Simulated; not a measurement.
# BeS: density of states around the gap, and what it means for S

BeS, cubic, space group F4̄3m (No. 216); a = 4.850 Å. Bands from Quantum ESPRESSO (PBEsol and spin–orbit coupling, 18 × 18 × 18 k-points) were interpolated to a fine mesh. Transport follows from them with one relaxation time τ for all states and with bands that stay as they are when carriers are added.

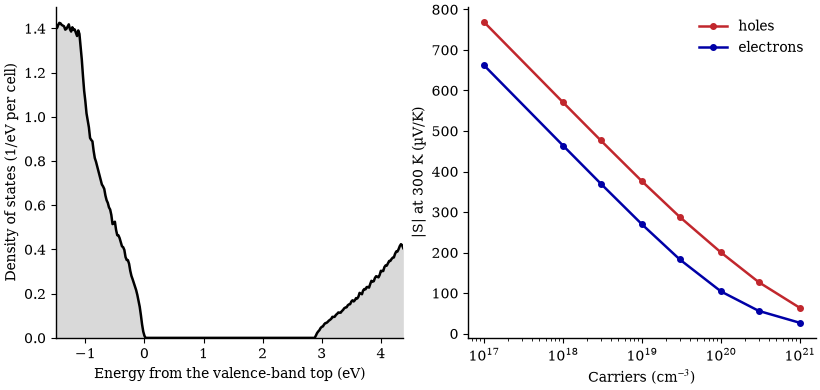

The computed gap is 2.90 eV; gaps from PBEsol are as a rule too small. Within 0.3 eV of the edges of the gap the cell has 0.062 states below and 0.018 above, both spins counted. Where an edge holds more states, the same number of carriers leaves the Fermi level further out of the band, so |S| is larger for holes: 200 against 104 µV/K for electrons at 10²⁰ cm⁻³.

Wall times in the study that this comes from, which may hold more runs than are used here (BeS, 2 atoms, cutoff 88 Ry), on shared hosts:

| program | run | level | k-mesh | dense mesh | hardware | runs | wall time |
| --- | --- | --- | --- | --- | --- | --- | --- |
| Quantum ESPRESSO's pw.x | SCF | PBEsol | 6×6×6 | – | 4 MPI ranks of Intel Xeon Platinum 8488C (Sapphire Rapids) | 5 | 2.6 to 3.7 s each |
| Quantum ESPRESSO's pw.x | SCF | PBEsol | 8×8×8 | – | 4 MPI ranks of Intel Xeon Platinum 8488C (Sapphire Rapids) | 1 | 3.9 s |
| Quantum ESPRESSO's pw.x | states at fixed density | PBEsol | 24×24×24 | 24×24×24 | 4 MPI ranks of Intel Xeon Platinum 8488C (Sapphire Rapids) | 1 | 32 s |
| Quantum ESPRESSO's pw.x | bands at fixed density | PBEsol | – | – | 4 MPI ranks of Intel Xeon Platinum 8488C (Sapphire Rapids) | 7 | 1.6 to 9.9 s each |
| Quantum ESPRESSO's pw.x | relaxation of atoms | PBEsol | 6×6×6 | – | 4 MPI ranks of Intel Xeon Platinum 8488C (Sapphire Rapids) | 2 | 8.6 to 8.8 s each |
| Quantum ESPRESSO's ph.x | phonons by linear response | PBEsol | 8×8×8 | – | 4 MPI ranks of Intel Xeon Platinum 8488C (Sapphire Rapids) | 1 | 34 s |
| Quantum ESPRESSO's dynmat.x | zone-centre modes, IR and Raman | PBEsol | 8×8×8 | – | 1 thread of Intel Xeon Platinum 8488C (Sapphire Rapids) | 2 | 0.6 to 0.61 s each |
| Quantum ESPRESSO's pw.x | SCF | PBEsol, spin-orbit | 8×8×8 | – | 4 MPI ranks of Intel Xeon Platinum 8488C (Sapphire Rapids) | 1 | 11 s |
| Quantum ESPRESSO's pw.x | states at fixed density | PBEsol, spin-orbit | 18×18×18 | 18×18×18 | 4 MPI ranks of Intel Xeon Platinum 8488C (Sapphire Rapids) | 1 | 67 s |
| Quantum ESPRESSO's pw.x | bands at fixed density | PBEsol, spin-orbit | – | – | 4 MPI ranks of Intel Xeon Platinum 8488C (Sapphire Rapids) | 1 | 44 s |

Each time is that of one step. Some steps read the files of earlier runs, which need not all be listed here.

[This study's Quantum ESPRESSO runs used version 7.5.]
